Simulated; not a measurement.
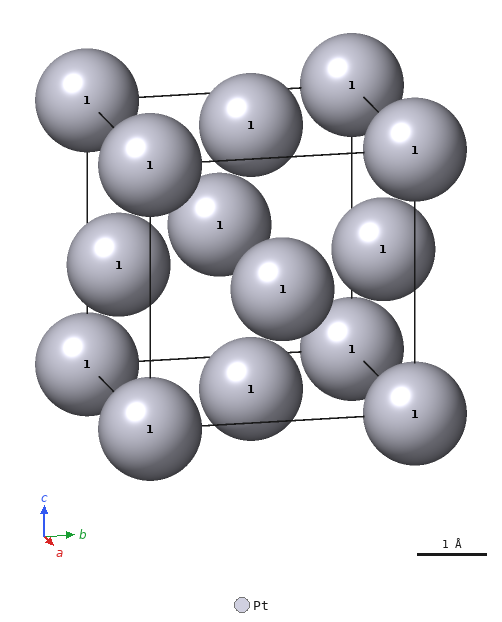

Figure 1. The structure as given in the input (spheres-only view of the cell 4 times as large as that of the calculation, set on its symmetry axes, seen slightly off an axis; atoms are numbered from 1 in the order of the input).

**Run report: Pt, single-point calculation**

Pt (1 atom in the cell), computed with DFT, PBE, plane waves, PAW, no spin polarisation.

The structure derives from a Materials Project entry. Figures and captions count atoms from 1; the log counts them from 0 in places.

**The input**
```yaml
crystal:
  lattice:
    - [0.0, 1.9851153494, 1.9851153494]
    - [1.9851153494, 0.0, 1.9851153494]
    - [1.9851153494, 1.9851153494, 0.0]
  atoms:
    - { symbol: Pt, position: [0.0, 0.0, 0.0] }
basis:
  ecutwfc: 420
  xc_grid: 4
kpoints:
  mp_grid: { grid: [18, 18, 18] }
hamiltonian:
  xc: pbe
scf:
  occupations: { method: gaussian, width: 0.1 }
output:
  forces: true
  eigenvalues: true
  stress: true
```

Machine: 8 threads of Intel Xeon @ 2.50GHz (Skylake/Cascade Lake), 32 GiB of memory available, shared host.

Launched with:
```bash
dft run input.yaml --threads 8 --pin off --max-ram 20480MiB --backend cpu --events-out ev --progress --plain --runs-dir out
```

**Log**
```
Engine: dft, x86_64-unknown-linux-gnu
Pseudopotentials: kind: paw
Pseudopotential: Pt, paw, valence charge 18, recommended cutoff 420 eV (normal), Pt.paw
Functional definition: PBE
  parameter kappa = 0.804
  parameter beta = 0.06672455060314922
  exchange = pbe_x(kappa = kappa, mu = beta*pi^2/3)
  correlation = pbe_c(beta = beta)
Crystal: 1 atoms, lattice volume = 15.645 Å³
Basis set: ecut = 420 eV, 331 PW (Γ), exchange–correlation on 80×80×80 points (64 copies of the dense FFT grid, shifted against one another)
Bands: 13, of which v1, the nominal top of the filled ones, is band 9 counted from 1 (8 counted from 0)
Symmetry: 48 space group operations
Space group: Fm-3m (ITA 225), of the structure as read, at distance tolerance 2.5e-5 Å
k-points: 195 of 5832
Non-local potential: Pt, projectors of the file, l = 0: 3, l = 1: 2, l = 2: 2, l = 3: 1
PAW form: soft (Blöchl's): semilocal exchange-correlation on the pseudo side does not see the compensation charge
PAW one-centre angular grid: Pt, 590 points (default); XC on 64 Gauss nodes
Initial density: superposition of atomic densities (neutral atoms: chi_scale 0, normalization atom), corrected by the library's trained network
Initial wavefunctions: pseudopotential atomic-orbital guess
Functional: x = pbe(κ = 0.804, μ = 0.2195149727645171), c = pbe(β = 0.06672455060314922)
SCF iter   1: F=—  HF=-12523.015912 eV  |F-HF|=—  |Δ(HF+E_count)|=         —  Δρ=3.25e-3  dr2=2.67e-4  ethr=1.77e-3  ⟨swp⟩=5.0  Hψ=13804  notcnv=0
preconditioner: auto → none  [metal: Δε(μ)=0.003 eV  Ē_g=13.802 eV  σ=0.100 eV  W_gap=0.02  n_scr=8 (ndim 8)  ℏωp=29.7 eV  f_vac=0.000  D(μ)=2.25/eV (n_scr^D=26)  sad-step TF]
SCF iter   2: F=—  HF=-12523.016231 eV  |F-HF|=—  |Δ(HF+E_count)|=   3.19e-4  Δρ=1.81e-3  dr2=9.75e-5  ethr=1.48e-6  ⟨swp⟩=2.6  Hψ=5528  notcnv=0
SCF iter   3: F=—  HF=-12523.016407 eV  |F-HF|=—  |Δ(HF+E_count)|=   1.75e-4  Δρ=4.20e-4  dr2=2.79e-5  ethr=5.41e-7  ⟨swp⟩=2.0  Hψ=3534  notcnv=0
SCF iter   4: F=—  HF=-12523.016398 eV  |F-HF|=—  |Δ(HF+E_count)|=   8.31e-6  Δρ=1.23e-4  dr2=1.69e-6  ethr=1.55e-7  ⟨swp⟩=2.6  Hψ=3632  notcnv=0
iter 5 did not close the SCF: its close was put off for the readings that it lacked (scf_convergence_deferred on its scf_iter line)
SCF iter   5: F=-12523.016398 eV  HF=-12523.016398 eV  |F-HF|=1.36e-8  |Δ(HF+E_count)|=   5.60e-8  Δρ=2.26e-5  dr2=4.59e-8  ethr=9.38e-9  ⟨swp⟩=2.5  Hψ=3528  notcnv=0
SCF iter   6: F=-12523.016398 eV  HF=-12523.016398 eV  |F-HF|=1.86e-9  |Δ(HF+E_count)|=   3.57e-9  Δρ=4.66e-6  dr2=3.11e-9  ethr=2.55e-10  ⟨swp⟩=2.1  Hψ=8561  notcnv=0
SCF 1 converged in 6 iterations: F = -12523.016398 eV  dr2 = 3.11e-9
  greatest PAW one-centre occupation: 1.000 electrons in one spin orbital (limit 2), on the Pt atom at site 0 (counted from 0), in its partial waves of l = 0
SCF converged after 6 iterations
Free energy (F): -12523.016398 eV
Harris-Foulkes:  -12523.016398 eV  (|F-HF|=1.86e-9)
Internal energy: -12523.005153 eV  (E = F + TS)
E sigma→0 (E₀):  -12523.010776 eV
Entropy (-TS):   -0.011245 eV (-11.245 meV/atom)
Fermi energy:    22.284162 eV
--- Per-component energies (eV) ---
  E_band       = -145.404167
  E_kinetic    = 636.992749
  E_local      = -1509.546127  (includes V_loc(G=0)·N_el)
  E_nonlocal   = 199.797830
  E_hartree    = 559.111009
  E_xc         = -261.597460
  E_vxc        = -302.597038  (∫ρ·V_xc dr)
  E_paw        = -9453.888936  (= ΣΔE_a)
  E_vpaw       = -288.276111  (= ΣTr[D̂ρ^β])
  E_aug_tail   = 0.000204  (compensation charges beyond the density's cutoff)
  E_ewald      = -2693.874421
  E_smearing   = -0.011245  (= −TS)
  E_closure    = 0.000000  (closes the sum)
  Σ components = -12523.016398   (vs F -12523.016398, Δ=0.00e0)
--- Forces (eV/Å), atoms counted from 1 ---
  atom   1  Pt     0.00000000     0.00000000     0.00000000
  max |Σ_I F_I| component: 1.85e-32 eV/Å
--- Stress (GPa, compression-positive) ---
       -0.027805      -0.000000       0.000000
        0.000000      -0.027805      -0.000000
        0.000000      -0.000000      -0.027805
  P = ⅓ Tr σ = -0.0278 GPa (-0.278 kbar)
--- Band table (eV; the first three rows and the last of 195) ---
  k-point 0: bands = ["-76.0934", "-30.1095", "-30.1095", "-30.1095", "12.4556", "18.7007", "18.7007", "18.7007", "20.7344", "20.7344", "36.9909", "41.7286", "41.7286"]
  k-point 1: bands = ["-76.0926", "-30.1222", "-30.1113", "-30.1113", "12.5761", "18.6485", "18.7482", "18.7482", "20.7084", "20.7084", "37.1718", "41.0645", "41.9062"]
  k-point 2: bands = ["-76.0902", "-30.1587", "-30.1166", "-30.1166", "12.9272", "18.5141", "18.8724", "18.8724", "20.6532", "20.6532", "37.6604", "39.6709", "42.4212"]
  k-point 194: bands = ["-76.0565", "-30.4044", "-30.3636", "-30.2685", "16.8733", "17.5746", "18.4245", "20.4774", "22.7428", "29.1859", "29.6757", "31.0354", "34.0105"]
```

**Results in brief**

```json
{"quantity": "outcome", "value": "converged"}
{"quantity": "space group (tolerance 0.01 Å)", "value": "Fm-3m (225)"}
{"quantity": "electrons treated", "value": "18"}
{"quantity": "free energy", "value": "−12523.0164 eV"}
{"quantity": "Fermi energy", "value": "22.284 eV"}
{"quantity": "gap on the k-point mesh", "value": "none (metallic)"}
{"quantity": "pressure", "value": "−0.03 GPa"}
{"quantity": "largest force (length of the vector)", "value": "under 0.001 eV/Å"}
{"quantity": "wall time", "value": "0.67 s (CPU time 3 s)"}
{"quantity": "peak memory", "value": "0.4 GiB"}
```

Settings chosen away from the usual ones: basis.xc_grid set to 4. Spin–orbit coupling is left out, which matters for Pt.
